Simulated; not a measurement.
# Geometry relaxation, with input and output: CH6FNSi

The run: geometry relaxation of CH6FNSi, SMILES NC(F)[SiH3]. Method and program: RKS PBE-D4/def2-SVP.

The geometry: force-field start. Figures and captions count atoms from 1; the log counts them from 0 in places.

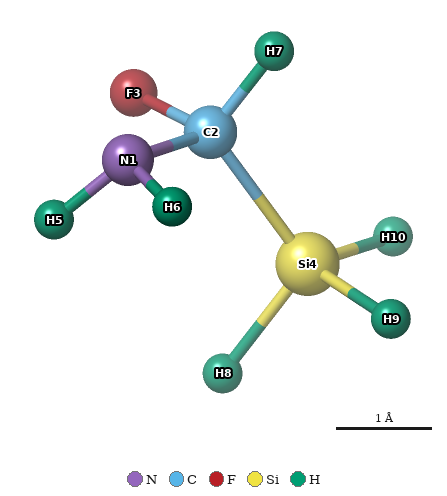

Fig. 1: The input geometry (ball-and-stick view, seen at an oblique angle; atoms are numbered from 1 in the order of the input). Bond lengths as drawn: C–F 1.35 Å, C–H 1.12 Å, C–N 1.39 Å, C–Si 1.83 Å, H–N 1.04 to 1.06 Å and H–Si 1.45 to 1.56 Å.

**Key numbers**

| quantity | value |
| --- | --- |
| outcome | converged |
| total energy | −13202.4265 eV |
| mean-field energy | −13202.2599 eV |
| dispersion energy | −0.1666 eV |
| SCF solution under orbital rotations | stable |
| largest force (length of the vector) at the end | 0.025 eV/Å |
| dipole moment | 1.39 D |
| hardware | 2 threads of Arm Neoverse V1, 23 GiB of memory available, shared host |
| wall time | 24 s (CPU time 46 s) |
| peak memory | 0.14 GiB |

**Input file**
```yaml
crystal:
  periodic: [false, false, false]
  atoms:
    - {symbol: N, position_ang: [-0.468900, 1.168500, -0.910300]}
    - {symbol: C, position_ang: [0.571300, 0.422800, -0.361900]}
    - {symbol: F, position_ang: [1.175800, -0.149500, -1.430800]}
    - {symbol: Si, position_ang: [0.099900, -0.910000, 0.804800]}
    - {symbol: H, position_ang: [-1.055800, 0.610000, -1.564000]}
    - {symbol: H, position_ang: [-1.140900, 1.554700, -0.188600]}
    - {symbol: H, position_ang: [1.316800, 1.094300, 0.133500]}
    - {symbol: H, position_ang: [-0.893500, -1.835100, 0.142100]}
    - {symbol: H, position_ang: [-0.694900, -0.304400, 2.006600]}
    - {symbol: H, position_ang: [1.173100, -1.702500, 1.371500]}
basis:
  gaussian: {orbitals: def2-SVP}
hamiltonian: {xc: pbe, dispersion: d4}
relax: {f_tol: 0.03, max_steps: 200}
```

Launch command:
```bash
dft run in.yaml --threads 2 --pin off --events-out ev --progress --plain --max-ram 4352MiB
```

**What the program printed**
```
Functional definition: PBE
  name "PBE"
  cite "Perdew, Burke & Ernzerhof, Phys. Rev. Lett. 77, 3865 (1996) doi:10.1103/PhysRevLett.77.3865"
  parent pbe
  parameter kappa = 0.804
  parameter beta = 0.06672455060314922
  exchange = pbe_x(kappa = kappa, mu = beta*pi^2/3)
  correlation = pbe_c(beta = beta)
1022 factors; their error is unknown
mean field evaluation 1: about -13195.2171 eV, gradient 5.4e1 eV
mean field evaluation 2: about -13175.1701 eV, gradient 1.0e2 eV
mean field evaluation 4: about -13201.5797 eV, gradient 6.4e0 eV
mean field evaluation 8: about -13201.6516 eV, gradient 1.9e-1 eV
mean field evaluation 16: about -13201.5764 eV, gradient 1.6e-4 eV
mean field -13201.57639390 eV, -485.1489841261 hartree, gradient 3.5e-5 eV, S^2 0.000000; 0 other end points of the search recorded, 0 dependent functions left out
the calculation of the forces begins
reference -13201.57642673 eV, -485.1489853323 hartree; 21, 21 occupied and 69, 69 virtual orbitals, 1022 factors
relax step   1: F+E_penalty+E_count = -13201.74595196 eV  Δ(F+E_penalty+E_count) = +0.000e0 eV  max|allowed force component| = 3.038e0 eV/Å  Δτ_max = 0.0000 Å  (27 SCF iters, accepted)
these checks for a lower state are left out or cut short: starts, cluster_reference, orbital_swaps, neighbouring_geometries, increment
1022 factors; their error is unknown
mean field -13201.88237570 eV, -485.1602287499 hartree, gradient 1.9e-5 eV, S^2 0.000000; 0 other end points of the search recorded, 0 dependent functions left out
[... from here on the field's lines of each further geometry are left out, up to the last ...]
relax step   2: F+E_penalty+E_count = -13202.05079347 eV  Δ(F+E_penalty+E_count) = -3.048e-1 eV  max|allowed force component| = 1.278e0 eV/Å  Δτ_max = 0.1059 Å  (28 SCF iters, accepted)
relax step   3: F+E_penalty+E_count = -13202.13603564 eV  Δ(F+E_penalty+E_count) = -8.524e-2 eV  max|allowed force component| = 4.921e-1 eV/Å  Δτ_max = 0.1561 Å  (29 SCF iters, accepted)
relax step   4: F+E_penalty+E_count = -13202.17452981 eV  Δ(F+E_penalty+E_count) = -3.849e-2 eV  max|allowed force component| = 5.687e-1 eV/Å  Δτ_max = 0.2000 Å  (28 SCF iters, accepted)
relax step   5: F+E_penalty+E_count = -13202.18585220 eV  Δ(F+E_penalty+E_count) = -1.132e-2 eV  max|allowed force component| = 4.069e-1 eV/Å  Δτ_max = 0.2000 Å  (27 SCF iters, accepted)
relax step   6: F+E_penalty+E_count = -13202.20907903 eV  Δ(F+E_penalty+E_count) = -2.323e-2 eV  max|allowed force component| = 2.693e-1 eV/Å  Δτ_max = 0.0427 Å  (30 SCF iters, accepted)
relax step   7: F+E_penalty+E_count = -13202.22950547 eV  Δ(F+E_penalty+E_count) = -2.043e-2 eV  max|allowed force component| = 2.220e-1 eV/Å  Δτ_max = 0.2000 Å  (28 SCF iters, accepted)
relax step   8: F+E_penalty+E_count = -13202.24995552 eV  Δ(F+E_penalty+E_count) = -2.045e-2 eV  max|allowed force component| = 7.406e-1 eV/Å  Δτ_max = 0.2000 Å  (28 SCF iters, accepted)
relax step   9: F+E_penalty+E_count = -13202.29834246 eV  Δ(F+E_penalty+E_count) = -4.839e-2 eV  max|allowed force component| = 5.524e-1 eV/Å  Δτ_max = 0.1583 Å  (34 SCF iters, accepted)
relax step  10: F+E_penalty+E_count = -13202.39132871 eV  Δ(F+E_penalty+E_count) = -9.299e-2 eV  max|allowed force component| = 9.607e-1 eV/Å  Δτ_max = 0.1975 Å  (33 SCF iters, accepted)
relax step  11: F+E_penalty+E_count = -13202.41299150 eV  Δ(F+E_penalty+E_count) = -2.166e-2 eV  max|allowed force component| = 6.203e-1 eV/Å  Δτ_max = 0.0993 Å  (29 SCF iters, accepted)
relax step  12: F+E_penalty+E_count = -13202.42543140 eV  Δ(F+E_penalty+E_count) = -1.244e-2 eV  max|allowed force component| = 7.833e-2 eV/Å  Δτ_max = 0.0327 Å  (30 SCF iters, accepted)
relax step  13: F+E_penalty+E_count = -13202.42622543 eV  Δ(F+E_penalty+E_count) = -7.940e-4 eV  max|allowed force component| = 4.634e-2 eV/Å  Δτ_max = 0.0178 Å  (29 SCF iters, accepted)
the calculation of the forces begins
reference -13202.25989154 eV, -485.1741022009 hartree; 21, 21 occupied and 69, 69 virtual orbitals, 1022 factors
relax step  14: F+E_penalty+E_count = -13202.42645864 eV  Δ(F+E_penalty+E_count) = -2.332e-4 eV  max|allowed force component| = 1.877e-2 eV/Å  Δτ_max = 0.0135 Å  (30 SCF iters, accepted)
1022 factors; their error is unknown
mean field evaluation 128: about -13202.2599 eV, gradient 5.5e-4 eV
```

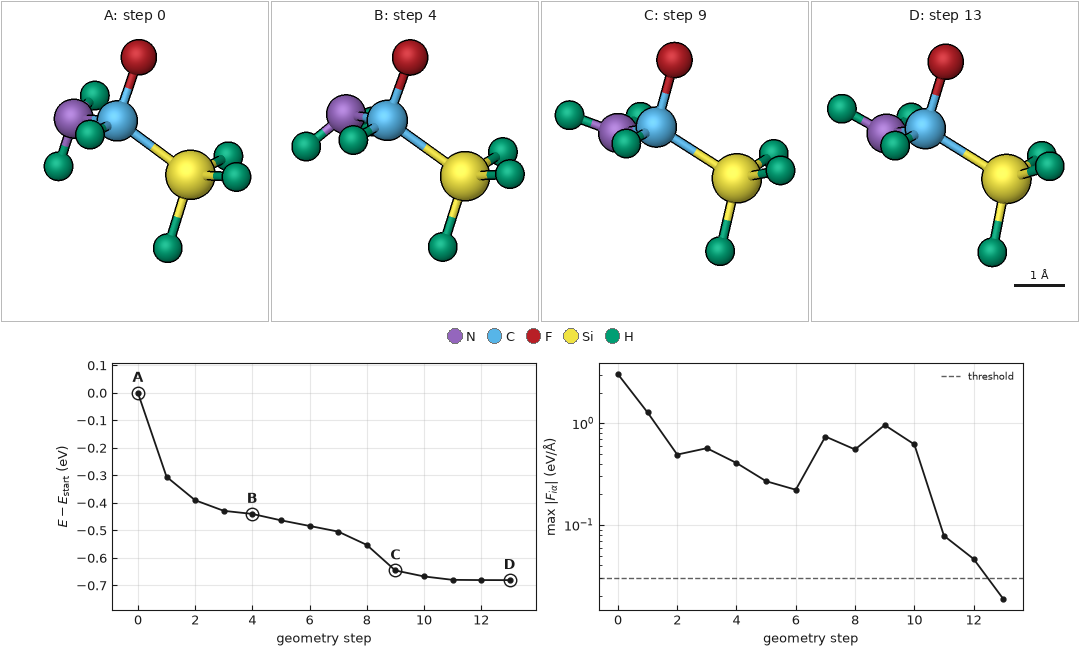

Fig. 2: Frames of the relaxation (ball-and-stick view, seen at a tilt) above the curves, on which the letters mark them (the first geometry is step 0 here and step 1 in the log).

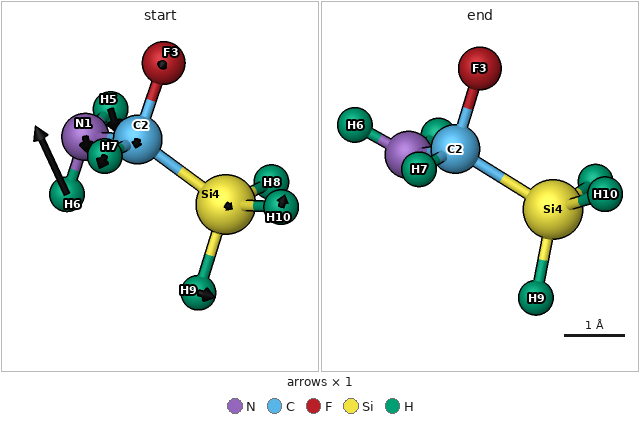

Fig. 3: Before (left) and after (right) the relaxation, at one scale (ball-and-stick view, seen at a tilt). The black arrows give the displacements, at true length. H6 moves most after the best rigid fit: 1.30 Å. By element the largest moves are H 1.30 Å, N 0.34 Å, C 0.17 Å, F 0.17 Å, Si 0.15 Å. Distances before and after: C2–Si4 1.833 → 1.921 Å, C2–F3 1.355 → 1.438 Å, Si4–H9 1.563 → 1.504 Å, Si4–H10 1.449 → 1.501 Å. Among the angles that change: N1–C2–F3 104.4° → 114.0°, C2–Si4–H10 117.1° → 110.0°, H8–Si4–H9 103.9° → 109.5°. After 13 geometry steps the energy has fallen by 0.681 eV. Largest force component: 3 eV/Å at the start, 0.019 eV/Å at the end. (Atoms are counted from 1 in the order of the input.)

```
mean field -13202.25985838 eV, -485.1741009823 hartree, gradient 2.4e-5 eV, S^2 0.000000; 1 other end points of the search recorded, 0 dependent functions left out
the calculation of the forces begins
reference -13202.25989154 eV, -485.1741022009 hartree; 21, 21 occupied and 69, 69 virtual orbitals, 1022 factors
Total energy: -13202.42649180 eV, -485.1802246476 hartree
Atom 0 at    -0.716343     1.142743    -0.661758 Å, force     0.012116     0.018769    -0.010620 eV/Å
Atom 1 at     0.453479     0.483841    -0.227651 Å, force     0.004220    -0.014794     0.006301 eV/Å
Atom 2 at     1.271898    -0.021179    -1.297290 Å, force     0.003190     0.005308    -0.005651 eV/Å
Atom 3 at     0.046595    -1.040559     0.867528 Å, force    -0.001194     0.000152     0.006825 eV/Å
Atom 4 at    -1.342741     0.530435    -1.196274 Å, force    -0.003688     0.001679    -0.004331 eV/Å
Atom 5 at    -0.523751     1.986116    -1.216314 Å, force    -0.012162    -0.017507     0.007052 eV/Å
Atom 6 at     1.095596     1.209900     0.319977 Å, force     0.000594     0.005643     0.003169 eV/Å
Atom 7 at    -0.891197    -1.920089     0.084414 Å, force    -0.001785     0.002186     0.001822 eV/Å
Atom 8 at    -0.614433    -0.622150     2.152009 Å, force    -0.001726     0.000259    -0.000145 eV/Å
Atom 9 at     1.303797    -1.800257     1.178259 Å, force     0.000435    -0.001695    -0.004422 eV/Å
Dipole moment:    -0.185202     0.219883    -0.040829 e Å
```

**Trajectory as extended XYZ (Å, eV, eV/Å), 14 frames, from step=1 to step=14**
```
10
Properties=species:S:1:pos:R:3:forces:R:3 step=1 energy=-13201.74595
N    -0.4689    1.1685   -0.9103   -3.0375   1.9499  -0.0663
C     0.5713    0.4228   -0.3619    1.1272   0.6204   0.4644
F     1.1758   -0.1495   -1.4308    1.3506  -1.0480  -1.4080
Si    0.0999   -0.9100    0.8048   -2.0926  -0.8538   1.6085
H    -1.0558    0.6100   -1.5640    0.3629   0.0016   0.4425
H    -1.1409    1.5547   -0.1886    0.8687  -0.3012  -0.7427
H     1.3168    1.0943    0.1335   -0.0528   0.2632   0.0834
H    -0.8935   -1.8351    0.1421    0.1064   0.0343  -0.1097
H    -0.6949   -0.3044    2.0066    0.4622  -0.1437  -0.5972
H     1.1731   -1.7025    1.3715    0.9049  -0.5227   0.3251
10
Properties=species:S:1:pos:R:3:forces:R:3 step=2 energy=-13202.05079
N    -0.4923    1.1851   -0.9309   -1.2780   0.5496  -0.2658
C     0.5719    0.4228   -0.3675    0.5520   0.4269   0.2418
F     1.2373   -0.1676   -1.4255    0.4946  -0.3030  -0.4732
Si    0.0608   -0.9429    0.8235   -0.6422  -0.4448   0.5725
H    -1.1164    0.5687   -1.4876    0.1841   0.1392   0.2856
H    -1.0960    1.6415   -0.2167    0.4580  -0.1584  -0.2927
H     1.2849    1.1225    0.1459   -0.1279   0.0085  -0.0327
H    -0.8860   -1.8710    0.1001    0.0329   0.0576   0.0455
H    -0.6775   -0.2835    1.9801    0.0782  -0.1185  -0.1712
H     1.1963   -1.7270    1.3815    0.2483  -0.1570   0.0902
10
Properties=species:S:1:pos:R:3:forces:R:3 step=3 energy=-13202.13604
N    -0.5071    1.1848   -0.9795   -0.4921  -0.4701  -0.0303
C     0.5801    0.4370   -0.3808    0.0284   0.2294  -0.0152
F     1.3108   -0.1572   -1.4185    0.0311   0.0199   0.0836
Si    0.0476   -0.9680    0.8326    0.0843  -0.0767  -0.0121
H    -1.1985    0.5100   -1.3789    0.2643   0.4773   0.2590
H    -1.0076    1.7560   -0.2755    0.2269  -0.1377  -0.2287
H     1.2479    1.1712    0.1410   -0.0896  -0.0965  -0.0414
H    -0.8964   -1.8882    0.1092    0.0096  -0.0088  -0.0550
H    -0.7057   -0.3414    1.9730   -0.0125   0.0411   0.0612
H     1.2119   -1.7553    1.3803   -0.0506   0.0222  -0.0212
10
Properties=species:S:1:pos:R:3:forces:R:3 step=4 energy=-13202.17453
N    -0.5287    1.1169   -1.0233   -0.0818   0.2114   0.5687
C     0.5697    0.4314   -0.3754   -0.3154   0.0398  -0.1870
F     1.3845   -0.1338   -1.3621    0.1901  -0.0874  -0.0476
Si    0.0619   -0.9909    0.8306   -0.0535   0.0597  -0.0474
H    -1.3288    0.5127   -1.2628    0.1881  -0.1110   0.0595
H    -0.8904    1.8579   -0.4015    0.1006  -0.0745  -0.2888
H     1.1646    1.2039    0.1694   -0.0142  -0.0201  -0.0517
H    -0.8843   -1.8895    0.0808   -0.0005  -0.0175   0.0026
H    -0.6782   -0.3579    1.9816   -0.0099  -0.0413   0.0187
H     1.2126   -1.8018    1.3655   -0.0034   0.0409  -0.0269
10
Properties=species:S:1:pos:R:3:forces:R:3 step=5 energy=-13202.18585
N    -0.5301    1.1050   -1.0188   -0.3855  -0.2277   0.1524
C     0.5504    0.4201   -0.3783   -0.0668   0.4069   0.1700
F     1.4144   -0.1427   -1.3334    0.0590  -0.0553  -0.0566
Si    0.0460   -1.0066    0.8239    0.0887   0.0822  -0.0595
H    -1.3607    0.5084   -1.1086   -0.1098   0.1211  -0.1778
H    -0.7976    1.9732   -0.5360    0.1093  -0.1708  -0.1606
H     1.1028    1.2215    0.1591    0.3395  -0.1554   0.1611
H    -0.8633   -1.9376    0.0686   -0.0265   0.0132  -0.0135
H    -0.7091   -0.4159    1.9883   -0.0056  -0.0202  -0.0222
H     1.2301   -1.7767    1.3382   -0.0024   0.0059   0.0068
10
Properties=species:S:1:pos:R:3:forces:R:3 step=6 energy=-13202.20908
N    -0.5439    1.0924   -1.0096   -0.1201  -0.2693   0.1499
C     0.5548    0.4320   -0.3689   -0.2032   0.1624   0.0840
F     1.4080   -0.1450   -1.3279    0.1070  -0.0346  -0.1021
Si    0.0516   -0.9980    0.8206   -0.0048   0.0244   0.0255
H    -1.3796    0.4986   -1.1095    0.1113   0.1490  -0.0497
H    -0.8019    1.9735   -0.5591    0.0144   0.0330  -0.0688
H     1.1399    1.2090    0.1762    0.0571  -0.0468  -0.0100
H    -0.8649   -1.9188    0.0598    0.0076   0.0085  -0.0221
H    -0.7144   -0.4250    1.9877    0.0172  -0.0070  -0.0184
H     1.2333   -1.7700    1.3337    0.0135  -0.0195   0.0116
10
Properties=species:S:1:pos:R:3:forces:R:3 step=7 energy=-13202.22950
N    -0.5677    1.0591   -0.9717   -0.2110   0.1854   0.1901
C     0.5340    0.4422   -0.3351    0.0462  -0.0388  -0.2220
F     1.4176   -0.1406   -1.3010   -0.0185   0.0375   0.1211
Si    0.0596   -1.0081    0.8277   -0.0052  -0.0466   0.0126
H    -1.4339    0.5155   -1.0368    0.0941   0.0426  -0.0248
H    -0.7484    2.0411   -0.7396    0.0896  -0.2048  -0.0985
H     1.1289    1.2154    0.1985    0.0190   0.0234   0.0129
H    -0.8476   -1.9074    0.0322   -0.0131  -0.0162   0.0035
H    -0.7043   -0.4776    2.0123   -0.0159   0.0067   0.0189
H     1.2448   -1.7908    1.3164    0.0147   0.0108  -0.0139
10
Properties=species:S:1:pos:R:3:forces:R:3 step=8 energy=-13202.24996
N    -0.6028    1.0482   -0.8930   -0.1404   0.7406   0.0322
C     0.5116    0.4523   -0.3098    0.1368  -0.2207   0.1595
F     1.4246   -0.1303   -1.2633   -0.0401   0.0271  -0.0940
Si    0.0606   -1.0254    0.8351    0.0274   0.0761   0.0029
H    -1.4803    0.5502   -1.0154   -0.0104  -0.1621  -0.0385
H    -0.6807    2.0720   -0.9253    0.0799  -0.4175  -0.0966
H     1.1165    1.2217    0.2192   -0.0312   0.0014   0.0455
H    -0.8496   -1.9103    0.0258    0.0022  -0.0304   0.0245
H    -0.6886   -0.5346    2.0482   -0.0033  -0.0163  -0.0084
H     1.2716   -1.7949    1.2814   -0.0210   0.0018  -0.0270
10
Properties=species:S:1:pos:R:3:forces:R:3 step=9 energy=-13202.29834
N    -0.6406    1.0727   -0.7882   -0.2208   0.1035   0.1477
C     0.5038    0.4615   -0.2928   -0.1191  -0.3023   0.5524
F     1.4107   -0.0955   -1.2591   -0.0389   0.0599  -0.2900
Si    0.0560   -1.0348    0.8403    0.0271   0.1250   0.0626
H    -1.4843    0.5761   -1.0677    0.1896  -0.2967  -0.0685
H    -0.6241    2.0419   -1.0700    0.1251   0.3982  -0.2486
H     1.1071    1.2162    0.2647   -0.0197  -0.0538  -0.0547
H    -0.8722   -1.9282    0.0563    0.0426   0.0149   0.0085
H    -0.6674   -0.5679    2.0855    0.0731  -0.0394  -0.0999
H     1.2939   -1.7931    1.2339   -0.0589  -0.0093  -0.0095
10
Properties=species:S:1:pos:R:3:forces:R:3 step=10 energy=-13202.39133
N    -0.6910    1.1143   -0.6661   -0.9607   0.5373  -0.3302
C     0.4703    0.4591   -0.2583    0.3794   0.1069   0.1449
F     1.2587   -0.0139   -1.3458    0.3012  -0.2734  -0.2191
Si    0.0563   -1.0459    0.8642   -0.0465   0.0013   0.0575
H    -1.3591    0.5444   -1.2172    0.3951   0.1894   0.2954
H    -0.5752    2.0428   -1.1117    0.1021  -0.4791   0.1374
H     1.1346    1.1809    0.2809   -0.1979  -0.0691   0.0244
H    -0.8509   -1.9543    0.0782   -0.0148  -0.0044   0.0147
H    -0.6513   -0.5751    2.1105    0.0300  -0.0313  -0.0653
H     1.2905   -1.8035    1.2682    0.0122   0.0224  -0.0597
10
Properties=species:S:1:pos:R:3:forces:R:3 step=11 energy=-13202.41299
N    -0.7107    1.1391   -0.6446    0.1259   0.5761  -0.4225
C     0.4689    0.4730   -0.2406   -0.0420   0.0089  -0.1285
F     1.2784   -0.0249   -1.3314   -0.1504   0.1149   0.2336
Si    0.0496   -1.0443    0.8627    0.0466  -0.0136  -0.0319
H    -1.3595    0.5431   -1.1719    0.0500  -0.0463   0.0276
H    -0.5473    2.0098   -1.2011   -0.0200  -0.6203   0.4208
H     1.1137    1.1915    0.3184    0.0063  -0.0426  -0.1025
H    -0.8653   -1.9483    0.0807   -0.0121   0.0182  -0.0067
H    -0.6473   -0.5915    2.1166    0.0263  -0.0257   0.0101
H     1.3024   -1.7987    1.2140   -0.0307   0.0304  -0.0002
10
Properties=species:S:1:pos:R:3:forces:R:3 step=12 energy=-13202.42543
N    -0.7109    1.1455   -0.6551   -0.0783  -0.0607   0.0158
C     0.4589    0.4795   -0.2322    0.0008   0.0442  -0.0261
F     1.2676   -0.0239   -1.3093    0.0103  -0.0145  -0.0043
Si    0.0477   -1.0433    0.8643    0.0204   0.0135   0.0170
H    -1.3544    0.5413   -1.1791    0.0250  -0.0222   0.0195
H    -0.5319    1.9888   -1.2103    0.0618   0.0558  -0.0120
H     1.1087    1.2029    0.3118   -0.0175  -0.0194   0.0004
H    -0.8749   -1.9330    0.0749   -0.0028   0.0050   0.0040
H    -0.6315   -0.6136    2.1350   -0.0073  -0.0095   0.0080
H     1.3036   -1.7956    1.2030   -0.0124   0.0079  -0.0222
10
Properties=species:S:1:pos:R:3:forces:R:3 step=13 energy=-13202.42622
N    -0.7141    1.1435   -0.6579   -0.0463   0.0004  -0.0321
C     0.4556    0.4816   -0.2306    0.0247   0.0000   0.0305
F     1.2684   -0.0239   -1.3037    0.0005  -0.0047  -0.0017
Si    0.0468   -1.0392    0.8687    0.0078  -0.0198  -0.0144
H    -1.3462    0.5344   -1.1905    0.0133   0.0052   0.0156
H    -0.5254    1.9871   -1.2120    0.0073   0.0100  -0.0035
H     1.1022    1.2056    0.3148   -0.0051   0.0037   0.0000
H    -0.8830   -1.9232    0.0816   -0.0054  -0.0022   0.0002
H    -0.6270   -0.6226    2.1471    0.0102   0.0070   0.0020
H     1.3056   -1.7945    1.1853   -0.0069   0.0003   0.0035
10
Properties=species:S:1:pos:R:3:forces:R:3 step=14 energy=-13202.42646
N    -0.7163    1.1427   -0.6618    0.0121   0.0188  -0.0106
C     0.4535    0.4838   -0.2277    0.0042  -0.0148   0.0063
F     1.2719   -0.0212   -1.2973    0.0032   0.0053  -0.0057
Si    0.0466   -1.0406    0.8675   -0.0012   0.0002   0.0068
H    -1.3427    0.5304   -1.1963   -0.0037   0.0017  -0.0043
H    -0.5238    1.9861   -1.2163   -0.0122  -0.0175   0.0071
H     1.0956    1.2099    0.3200    0.0006   0.0056   0.0032
H    -0.8912   -1.9201    0.0844   -0.0018   0.0022   0.0018
H    -0.6144   -0.6221    2.1520   -0.0017   0.0003  -0.0001
H     1.3038   -1.8003    1.1783    0.0004  -0.0017  -0.0044
```

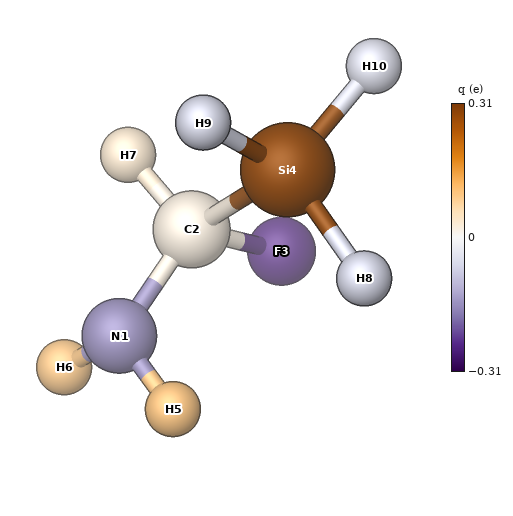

Fig. 4: Mulliken charges, as the colour of each atom (ball-and-stick view, seen at a tilt; atoms are numbered from 1 in the order of the input). By element: N −0.17, C +0.03, F −0.26, Si +0.29 and H −0.06 to +0.11 e.
